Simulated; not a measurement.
# How NaF expands on heating

Villiaumite (NaF, space group Fm3̄m, No. 225), a = 4.629 Å. Computed with PBE+D3(BJ) phonons from the program in the quasi-harmonic approximation.

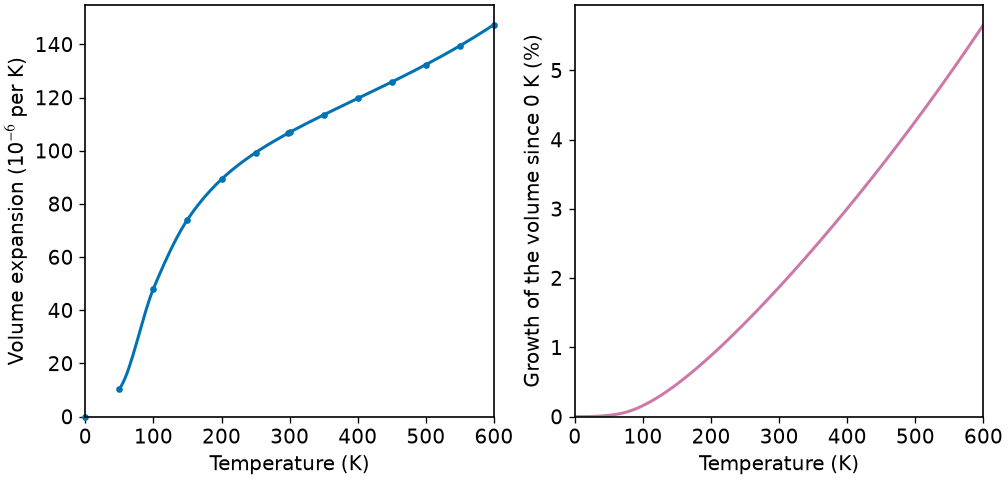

At 300 K the volume grows by 107.0 × 10⁻⁶ per kelvin, which is 35.6 × 10⁻⁶ for a length. From 0 to 600 K the volume grows by 5.66 % in all. The quasi-harmonic approximation behind this lets the phonons depend on the volume and on nothing else, which fails near melting.

Run time: 3.1 min on 4 threads of AMD EPYC 9R14 (Zen 4), shared host (DFPT phonons and thermal expansion, PBE+D3(BJ), NaF, 2 atoms, k-mesh 8×8×8, cutoff 487.2 eV, q-mesh 4×4×4).
